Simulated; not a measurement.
# Rh: energy over volume and magnetic moment, part 2 of 3

Aim: map the energy of Rh (P6_3/mmc, No. 194; 2 atoms in the cell) over two coordinates, and find its wells, ridges and stiffness.

DFT LDA, scalar-relativistic, plane waves, PAW. The steps go on from the part before.

**4. The relaxation**

This is Rh in the hcp structure; at room conditions it is fcc.

File input.yaml:

```yaml
crystal:
  lattice:
    - [2.6646412819, 0.0, 0.0]
    - [-1.3323206409, 2.3076470421, 0.0]
    - [0.0, 0.0, 4.3097464236]
  atoms:
    - { symbol: Rh, position: [0.6666666667, 0.3333333333, 0.75] }
    - { symbol: Rh, position: [0.3333333333, 0.6666666667, 0.25] }
basis:
  ecutwfc: 420
kpoints:
  mp_grid: { grid: [18, 18, 10] }
hamiltonian:
  xc: lda
  pseudopotentials: { kind: paw, paw: { folder: soft_1 } }
scf:
  occupations: { method: gaussian, width: 0.1 }
output:
  forces: true
  stress: true
  eigenvalues: true
relax:
  adjacent_minimum: "off"
  f_tol: 0.005
  max_steps: 80
  cell: { stress_tol: 0.05 }
```

Launch:

```bash
$ dft run input.yaml --threads 2 --pin off --max-ram 4096MiB --backend cpu --events-out ev --progress --plain --runs-dir out
```

The program printed, cut to the lines that bear on the results:

```text
Warning: <dir> the record states the generating functional pbe (its physics header spells it `PBE`), which answers neither for hamiltonian.xc's functional nor for the lda family's — results may be inconsistent (PPs are generated against a specific XC)
Warning: RAYON_NUM_THREADS=2 ignored (pool sized by the plan → 2); use --threads N
[...]
Pseudopotentials: kind: paw
Pseudopotential: Rh, paw, valence charge 17, recommended cutoff 420 eV (normal), <dir>
Functional definition: SPW92
[...]
Crystal: 2 atoms, lattice volume = 26.501 Å³
Basis set: ecut = 420 eV, 537 PW (Γ)
[...]
--- Band table (eV; the first three rows and the last of 222) ---
[... band rows left out ...]
[...]
--- Relaxed structure (3 steps of the walk, 3 accepted, 1 SCFs on fresh bases) ---
  F+E_penalty+E_count = -12557.30109861 eV   max|allowed force component| = 3.469e-17 eV/Å   (the final SCF, on the basis selected at the relaxed cell)
  cell:  # Å, volume = 26.5480 Å³
    - [2.6702116395436764, -2.892786621640153e-11, 0.0]
    - [-1.335105819746786, 2.3124711133401843, 0.0]
    - [0.0, 0.0, 4.299424709765374]
  atoms:
    - { symbol: Rh, position: [0.6666666666666667, 0.33333333333333337, 0.75] }
    - { symbol: Rh, position: [0.3333333333333334, 0.6666666666666667, 0.25000000000000006] }
```

Wall time 22 s (2 threads of Arm Neoverse N1, shared host); peak memory 0.38 GiB.

Step by step:

| step | energy from step 1 (eV/cell) | largest force component (eV/Å) | pressure (GPa) | volume (Å³) |
| --- | --- | --- | --- | --- |
| 1 | 0.0000 | 0.0000 | 0.55 | 26.50 |
| 2 | -0.0003 | 0.0000 | -0.46 | 26.59 |
| 3 | -0.0004 | 0.0000 | 0.00 | 26.55 |
| 4 | -0.0004 | 0.0000 | 0.00 | 26.55 |

Step 1 is the start. Step 4 repeats the geometry before it on a plane-wave basis chosen anew for that cell, so its energy need not be comparable with the rows above.

|  | before | after | change |
| --- | --- | --- | --- |
| a (Å) | 2.665 | 2.670 | +0.2 % |
| b (Å) | 2.665 | 2.670 | +0.2 % |
| c (Å) | 4.310 | 4.299 | -0.2 % |
| volume (Å³/atom) | 13.25 | 13.27 | +0.2 % |
| shortest distance (Å) | 2.648 | 2.645 | -0.1 % |
| space group (0.01 Å) | P6_3/mmc | P6_3/mmc | same |

Forces and stress were held to the start's 24 operations: a distortion of lower symmetry was not tested.

**5. Variant: ecutwfc 51.4 Ry**

Changes to input.yaml since step 4:

```diff
@@ -9,3 +9,3 @@
 basis:
-  ecutwfc: 420
+  ecutwfc: "51.4 Ry"
 kpoints:
@@ -19,4 +19,4 @@
   forces: true
+  eigenvalues: true
   stress: true
-  eigenvalues: true
 relax:
```

Launch:

```bash
$ dft run input.yaml --threads 2 --pin off --max-ram 4096MiB --backend cpu --events-out ev --progress --plain --runs-dir out
```

The program printed, cut to the lines that bear on the results:

```text
Warning: <dir> the record states the generating functional pbe (its physics header spells it `PBE`), which answers neither for hamiltonian.xc's functional nor for the lda family's — results may be inconsistent (PPs are generated against a specific XC)
Warning: RAYON_NUM_THREADS=2 ignored (pool sized by the plan → 2); use --threads N
[...]
[... 3 set-up lines as earlier in the session ...]
[...]
Crystal: 2 atoms, lattice volume = 26.501 Å³
Basis set: ecut = 699.3326265218916 eV, 1099 PW (Γ)
[...]
--- Band table (eV; the first three rows and the last of 222) ---
[... band rows left out ...]
[...]
--- Relaxed structure (3 steps of the walk, 3 accepted, 1 SCFs on fresh bases) ---
  F+E_penalty+E_count = -12557.30452218 eV   max|allowed force component| = 6.014e-17 eV/Å   (the final SCF, on the basis selected at the relaxed cell)
  cell:  # Å, volume = 26.5443 Å³
    - [2.6701406812918247, -2.892709740601563e-11, 0.0]
    - [-1.3350703406208606, 2.312409661691472, 0.0]
    - [0.0, 0.0, 4.299046029698697]
  atoms:
    - { symbol: Rh, position: [0.6666666666666666, 0.33333333333333337, 0.7499999999999999] }
    - { symbol: Rh, position: [0.3333333333333333, 0.6666666666666667, 0.25] }
```

Run time: 41 s. Hardware: 2 threads of Arm Neoverse N1, shared host; peak memory 0.47 GiB.

```csv
run,ending,energy change,pressure (GPa),gap (eV),force (eV/Å),cycles,time
step 4,converged,0,0.0,0.00,0.00,-,22 s
variant,converged,-1.7 meV/atom,0.0,0.00,0.00,-,41 s
```

Changing the cutoff moves the energy by -1.7 meV/atom. More plane waves (699.333 against 420 eV) lower the energy, so the reference carries about that much basis error. Cost: 41 s against 22 s.

**6. The zero of the map**

File input.yaml:

```yaml
crystal:
  lattice:
    - [2.6702116395, 0.0, 0.0]
    - [-1.3351058197, 2.3124711133, 0.0]
    - [0.0, 0.0, 4.2994247098]
  atoms:
    - { symbol: Rh, position: [0.6666666667, 0.3333333333, 0.75] }
    - { symbol: Rh, position: [0.3333333333, 0.6666666667, 0.25] }
basis:
  ecutwfc: 420
kpoints:
  mp_grid: { grid: [21, 21, 12] }
hamiltonian:
  xc: lda
  pseudopotentials: { kind: paw, paw: { folder: soft_1 } }
scf:
  occupations: { method: gaussian, width: 0.15 }
output:
  forces: true
  stress: true
  eigenvalues: true
  write_density: true
  write_potential: true
  elf: true
  volumetric_format: npy
```

Launch:

```bash
$ dft run input.yaml --threads 2 --pin off --max-ram 4096MiB --backend cpu --events-out ev --progress --plain --runs-dir out
```

The program printed, cut to the lines that bear on the results:

```text
Warning: <dir> the record states the generating functional pbe (its physics header spells it `PBE`), which answers neither for hamiltonian.xc's functional nor for the lda family's — results may be inconsistent (PPs are generated against a specific XC)
Warning: RAYON_NUM_THREADS=2 ignored (pool sized by the plan → 2); use --threads N
[...]
[... 3 set-up lines as earlier in the session ...]
[...]
Crystal: 2 atoms, lattice volume = 26.548 Å³
Basis set: ecut = 420 eV, 537 PW (Γ)
[...]
SCF converged after 6 iterations
Free energy (F): -12557.309886 eV
[...]
E sigma→0 (E₀):  -12557.293260 eV
Entropy (-TS):   -0.033251 eV (-16.625 meV/atom)
Fermi energy:    23.227922 eV
[...]
--- Forces (eV/Å), atoms counted from 1 ---
  atom   1  Rh    -0.00000000     0.00000000     0.00000000
  atom   2  Rh     0.00000000     0.00000000     0.00000000
[...]
--- Stress (GPa, compression-positive) ---
       -0.144859       0.000000       0.000000
        0.000000      -0.144859       0.000000
        0.000000       0.000000       0.594328
  P = ⅓ Tr σ = 0.1015 GPa (1.015 kbar)
--- Band table (eV; the first three rows and the last of 336) ---
[... band rows left out ...]
[...]
```

Run time: 10 s. Hardware: 2 threads of Arm Neoverse N1, shared host; peak memory 0.4 GiB.

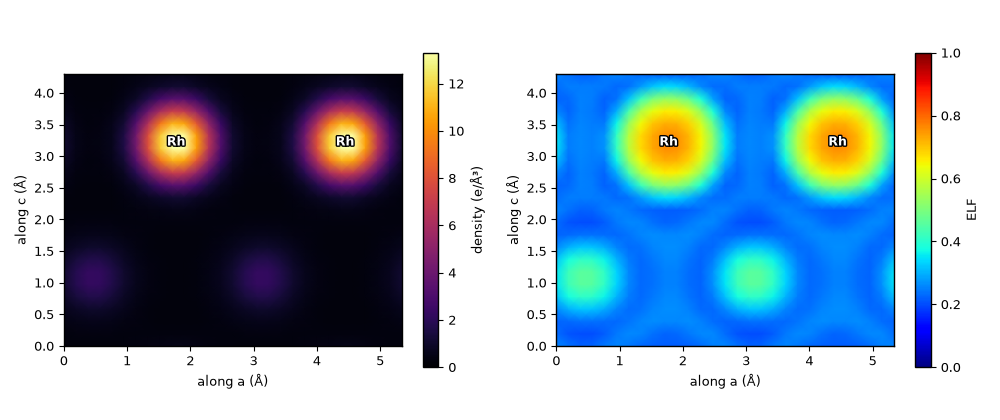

Density (left) and ELF (right) in a lattice plane of the grid's cell (edges 2.67 and 4.30 Å, at 0.333 of the third edge), which holds Rh. Only atoms in the plane are labelled. Both are smooth fields of the valence electrons: close to the nuclei they are not physical.

**7. Plan of the scan**

The energy is mapped over volume and a fixed ferromagnetic moment.

First coordinate, volume per atom: 7 values from 10.88 to 15.66 Å³. Second coordinate, total spin moment of the cell, held fixed: 9 values from 0.00 to 2.00 μB.

Nothing else is relaxed (shape and fractional coordinates fixed). Points are written as (first, second).

Below, 8 of the grid's runs; all are launched alike.

**8. Point (12.48 Å³, 2.00 μB)**

File input.yaml:

```yaml
crystal:
  lattice:
    - [2.6157318906, 0.0, 0.0]
    - [-1.3078659453, 2.2652902668, 0.0]
    - [0.0, 0.0, 4.21170448]
  atoms:
    - { symbol: Rh, position: [0.6666666667, 0.3333333333, 0.75], spin: 1.0 }
    - { symbol: Rh, position: [0.3333333333, 0.6666666667, 0.25], spin: 1.0 }
basis:
  ecutwfc: 420
kpoints:
  mp_grid: { grid: [21, 21, 12] }
hamiltonian:
  xc: lda
  pseudopotentials: { kind: paw, paw: { folder: soft_1 } }
scf:
  occupations: { method: gaussian, width: 0.15 }
  lower_state_search: "off"
output:
  forces: true
  stress: true
  eigenvalues: true
  populations: true
magnetization:
  spin_polarized: true
  initial_magnetization: 2.0
  spin_locking: { lock_magnetization: hard }
```

Launch:

```bash
$ dft run input.yaml --threads 2 --pin off --max-ram 4096MiB --backend cpu --events-out ev --progress --plain --runs-dir out
```

The program printed, cut to the lines that bear on the results:

```text
Warning: <dir> the record states the generating functional pbe (its physics header spells it `PBE`), which answers neither for hamiltonian.xc's functional nor for the lda family's — results may be inconsistent (PPs are generated against a specific XC)
Warning: output.stress: scf.convergence.dr2_threshold = 1e-7 eV (the SCF's general default) is looser than the 2e-10 eV advised for a printed stress (1e-10 eV for each atom of the cell: 2). What an SCF threshold leaves in a stress goes as its square root, and in the free energy as the [...]
Warning: RAYON_NUM_THREADS=2 ignored (pool sized by the plan → 2); use --threads N
[...]
[... 1 set-up line as earlier in the session ...]
[...]
Free energy (F): -12556.799103 eV
[...]
E sigma→0 (E₀):  -12556.782984 eV
Entropy (-TS):   -0.032238 eV (-16.119 meV/atom)
Fermi energy:    24.972845 (↑ 25.408586, ↓ 24.537104) eV
[...]
--- Forces (eV/Å), atoms counted from 1 ---
  atom   1  Rh     0.00000000     0.00000000     0.00000000
  atom   2  Rh     0.00000000    -0.00000000    -0.00000000
[...]
--- Stress (GPa, compression-positive) ---
       30.327073       0.000000      -0.000000
       -0.000000      30.327073      -0.000000
       -0.000000      -0.000000      32.008243
  P = ⅓ Tr σ = 30.8875 GPa (308.875 kbar)
--- Band table (eV; the first three rows and the last of 672) ---
[... band rows left out ...]
[...]
--- Löwdin populations: 2 sites ---
  site symbol       q [e]    m [muB]
     0     Rh     16.8894     1.0002
     1     Rh     16.8894     1.0002
  spilling = 0.006508 (of n_electrons = 34.000000)
```

Run time: 21 s. Hardware: 2 threads of Arm Neoverse N1, shared host; peak memory 0.5 GiB.

**9. Point (14.07 Å³, 1.00 μB)**

File input.yaml:

```yaml
crystal:
  lattice:
    - [2.7225525176, 0.0, 0.0]
    - [-1.3612762588, 2.3577996434, 0.0]
    - [0.0, 0.0, 4.3837010501]
  atoms:
    - { symbol: Rh, position: [0.6666666667, 0.3333333333, 0.75], spin: 0.5 }
    - { symbol: Rh, position: [0.3333333333, 0.6666666667, 0.25], spin: 0.5 }
basis:
  ecutwfc: 420
kpoints:
  mp_grid: { grid: [21, 21, 12] }
hamiltonian:
  xc: lda
  pseudopotentials: { kind: paw, paw: { folder: soft_1 } }
scf:
  occupations: { method: gaussian, width: 0.15 }
  lower_state_search: "off"
output:
  forces: true
  stress: true
  eigenvalues: true
  populations: true
magnetization:
  spin_polarized: true
  initial_magnetization: 1.0
  spin_locking: { lock_magnetization: hard }
```

Launch:

```bash
$ dft run input.yaml --threads 2 --pin off --max-ram 4096MiB --backend cpu --events-out ev --progress --plain --runs-dir out
```

The program printed, cut to the lines that bear on the results:

```text
[...]
SCF converged after 9 iterations
Stability checked in part: among states of this total moment the steps that led to this state did not find it unstable. No probe was made; neither looks for a lower state of another moment (fixed_total_moment; see scf.lower_state_search)
Magnetization: 1.0000 μB (17.5000 up, 16.5000 down)
Absolute magnetization: 1.0058 μB (∫|ρ↑−ρ↓|, with the PAW one-centre terms)
[...]
--- Stress (GPa, compression-positive) ---
      -14.126694      -0.000000       0.000000
        0.000000     -14.126694       0.000000
        0.000000       0.000000     -14.462664
  P = ⅓ Tr σ = -14.2387 GPa (-142.387 kbar)
--- Band table (eV; the first three rows and the last of 672) ---
[... band rows left out ...]
[...]
--- Löwdin populations: 2 sites ---
  site symbol       q [e]    m [muB]
     0     Rh     16.8902     0.5028
     1     Rh     16.8902     0.5028
  spilling = 0.006458 (of n_electrons = 34.000000)
```

Wall time 25 s (2 threads of Arm Neoverse N1, shared host); peak memory 0.52 GiB.

**10. The run at (11.68 Å³, 2.00 μB)**

File input.yaml:

```yaml
crystal:
  lattice:
    - [2.5588111912, 0.0, 0.0]
    - [-1.2794055956, 2.2159954951, 0.0]
    - [0.0, 0.0, 4.120053969]
  atoms:
    - { symbol: Rh, position: [0.6666666667, 0.3333333333, 0.75], spin: 1.0 }
    - { symbol: Rh, position: [0.3333333333, 0.6666666667, 0.25], spin: 1.0 }
basis:
  ecutwfc: 420
kpoints:
  mp_grid: { grid: [21, 21, 12] }
hamiltonian:
  xc: lda
  pseudopotentials: { kind: paw, paw: { folder: soft_1 } }
scf:
  occupations: { method: gaussian, width: 0.15 }
  lower_state_search: "off"
output:
  forces: true
  stress: true
  eigenvalues: true
  populations: true
magnetization:
  spin_polarized: true
  initial_magnetization: 2.0
  spin_locking: { lock_magnetization: hard }
```

Launch:

```bash
$ dft run input.yaml --threads 2 --pin off --max-ram 4096MiB --backend cpu --events-out ev --progress --plain --runs-dir out
```

The program printed, cut to the lines that bear on the results:

```text
Warning: <dir> the record states the generating functional pbe (its physics header spells it `PBE`), which answers neither for hamiltonian.xc's functional nor for the lda family's — results may be inconsistent (PPs are generated against a specific XC)
Warning: output.stress: scf.convergence.dr2_threshold = 1e-7 eV (the SCF's general default) is looser than the 2e-10 eV advised for a printed stress (1e-10 eV for each atom of the cell: 2). What an SCF threshold leaves in a stress goes as its square root, and in the free energy as the [...]
Warning: RAYON_NUM_THREADS=2 ignored (pool sized by the plan → 2); use --threads N
[...]
[... 1 set-up line as earlier in the session ...]
[...]
Free energy (F): -12556.332122 eV
[...]
E sigma→0 (E₀):  -12556.317489 eV
Entropy (-TS):   -0.029265 eV (-14.633 meV/atom)
Fermi energy:    27.125947 (↑ 27.649896, ↓ 26.601997) eV
[...]
--- Forces (eV/Å), atoms counted from 1 ---
  atom   1  Rh    -0.00000000    -0.00000000     0.00000000
  atom   2  Rh     0.00000000     0.00000000     0.00000000
[...]
--- Stress (GPa, compression-positive) ---
       63.980279       0.000000       0.000000
        0.000000      63.980279       0.000000
        0.000000       0.000000      67.033739
  P = ⅓ Tr σ = 64.9981 GPa (649.981 kbar)
--- Band table (eV; the first three rows and the last of 672) ---
[... band rows left out ...]
[...]
--- Löwdin populations: 2 sites ---
  site symbol       q [e]    m [muB]
     0     Rh     16.8888     0.9984
     1     Rh     16.8888     0.9984
  spilling = 0.006538 (of n_electrons = 34.000000)
```

Run time: 20 s. Hardware: 2 threads of Arm Neoverse N1, shared host; peak memory 0.48 GiB.

**11. The run at (12.48 Å³, 1.25 μB)**

File input.yaml:

```yaml
crystal:
  lattice:
    - [2.6157318906, 0.0, 0.0]
    - [-1.3078659453, 2.2652902668, 0.0]
    - [0.0, 0.0, 4.21170448]
  atoms:
    - { symbol: Rh, position: [0.6666666667, 0.3333333333, 0.75], spin: 0.625 }
    - { symbol: Rh, position: [0.3333333333, 0.6666666667, 0.25], spin: 0.625 }
basis:
  ecutwfc: 420
kpoints:
  mp_grid: { grid: [21, 21, 12] }
hamiltonian:
  xc: lda
  pseudopotentials: { kind: paw, paw: { folder: soft_1 } }
scf:
  occupations: { method: gaussian, width: 0.15 }
  lower_state_search: "off"
output:
  forces: true
  stress: true
  eigenvalues: true
  populations: true
magnetization:
  spin_polarized: true
  initial_magnetization: 1.25
  spin_locking: { lock_magnetization: hard }
```

Launch:

```bash
$ dft run input.yaml --threads 2 --pin off --max-ram 4096MiB --backend cpu --events-out ev --progress --plain --runs-dir out
```

The program printed, cut to the lines that bear on the results:

```text
[...]
SCF converged after 8 iterations
Stability checked in part: among states of this total moment the steps that led to this state did not find it unstable. No probe was made; neither looks for a lower state of another moment (fixed_total_moment; see scf.lower_state_search)
Magnetization: 1.2500 μB (17.6250 up, 16.3750 down)
Absolute magnetization: 1.2526 μB (∫|ρ↑−ρ↓|, with the PAW one-centre terms)
[...]
--- Stress (GPa, compression-positive) ---
       25.640240       0.000000       0.000000
        0.000000      25.640240      -0.000000
       -0.000000      -0.000000      26.657734
  P = ⅓ Tr σ = 25.9794 GPa (259.794 kbar)
--- Band table (eV; the first three rows and the last of 672) ---
[... band rows left out ...]
[...]
--- Löwdin populations: 2 sites ---
  site symbol       q [e]    m [muB]
     0     Rh     16.8876     0.6264
     1     Rh     16.8876     0.6264
  spilling = 0.006612 (of n_electrons = 34.000000)
```

Run time: 21 s. Hardware: 2 threads of Arm Neoverse N1, shared host; peak memory 0.5 GiB.

**12. Point (12.48 Å³, 1.75 μB)**

Changes to input.yaml since step 11:

```diff
@@ -6,4 +6,4 @@
   atoms:
-    - { symbol: Rh, position: [0.6666666667, 0.3333333333, 0.75], spin: 0.625 }
-    - { symbol: Rh, position: [0.3333333333, 0.6666666667, 0.25], spin: 0.625 }
+    - { symbol: Rh, position: [0.6666666667, 0.3333333333, 0.75], spin: 0.875 }
+    - { symbol: Rh, position: [0.3333333333, 0.6666666667, 0.25], spin: 0.875 }
 basis:
@@ -25,3 +25,3 @@
   spin_polarized: true
-  initial_magnetization: 1.25
+  initial_magnetization: 1.75
   spin_locking: { lock_magnetization: hard }
```

Launch:

```bash
$ dft run input.yaml --threads 2 --pin off --max-ram 4096MiB --backend cpu --events-out ev --progress --plain --runs-dir out
```

The program printed, cut to the lines that bear on the results:

```text
[...]
SCF converged after 8 iterations
Stability checked in part: among states of this total moment the steps that led to this state did not find it unstable. No probe was made; neither looks for a lower state of another moment (fixed_total_moment; see scf.lower_state_search)
Magnetization: 1.7500 μB (17.8750 up, 16.1250 down)
Absolute magnetization: 1.7523 μB (∫|ρ↑−ρ↓|, with the PAW one-centre terms)
[...]
--- Stress (GPa, compression-positive) ---
       28.469506       0.000000      -0.000000
       -0.000000      28.469506      -0.000000
       -0.000000      -0.000000      29.941924
  P = ⅓ Tr σ = 28.9603 GPa (289.603 kbar)
--- Band table (eV; the first three rows and the last of 672) ---
[... band rows left out ...]
[...]
--- Löwdin populations: 2 sites ---
  site symbol       q [e]    m [muB]
     0     Rh     16.8890     0.8754
     1     Rh     16.8890     0.8754
  spilling = 0.006527 (of n_electrons = 34.000000)
```

Wall time 21 s (2 threads of Arm Neoverse N1, shared host); peak memory 0.5 GiB.

**13. Point (15.66 Å³, 0.75 μB)**

File input.yaml:

```yaml
crystal:
  lattice:
    - [2.8216504786, 0.0, 0.0]
    - [-1.4108252393, 2.4436209951, 0.0]
    - [0.0, 0.0, 4.5432630173]
  atoms:
    - { symbol: Rh, position: [0.6666666667, 0.3333333333, 0.75], spin: 0.375 }
    - { symbol: Rh, position: [0.3333333333, 0.6666666667, 0.25], spin: 0.375 }
basis:
  ecutwfc: 420
kpoints:
  mp_grid: { grid: [21, 21, 12] }
hamiltonian:
  xc: lda
  pseudopotentials: { kind: paw, paw: { folder: soft_1 } }
scf:
  occupations: { method: gaussian, width: 0.15 }
  lower_state_search: "off"
output:
  forces: true
  stress: true
  eigenvalues: true
  populations: true
magnetization:
  spin_polarized: true
  initial_magnetization: 0.75
  spin_locking: { lock_magnetization: hard }
```

Launch:

```bash
$ dft run input.yaml --threads 2 --pin off --max-ram 4096MiB --backend cpu --events-out ev --progress --plain --runs-dir out
```

The program printed, cut to the lines that bear on the results:

```text
[...]
SCF converged after 9 iterations
Stability checked in part: among states of this total moment the steps that led to this state did not find it unstable. No probe was made; neither looks for a lower state of another moment (fixed_total_moment; see scf.lower_state_search)
Magnetization: 0.7500 μB (17.3750 up, 16.6250 down)
Absolute magnetization: 0.7585 μB (∫|ρ↑−ρ↓|, with the PAW one-centre terms)
[...]
--- Stress (GPa, compression-positive) ---
      -32.990142       0.000000       0.000000
        0.000000     -32.990142      -0.000000
        0.000000      -0.000000     -33.940653
  P = ⅓ Tr σ = -33.3070 GPa (-333.070 kbar)
--- Band table (eV; the first three rows and the last of 672) ---
[... band rows left out ...]
[...]
--- Löwdin populations: 2 sites ---
  site symbol       q [e]    m [muB]
     0     Rh     16.8944     0.3779
     1     Rh     16.8944     0.3779
  spilling = 0.006214 (of n_electrons = 34.000000)
```

Wall time 28 s (2 threads of Arm Neoverse N1, shared host); peak memory 0.55 GiB.

(Part 2 of 3 ends here.)
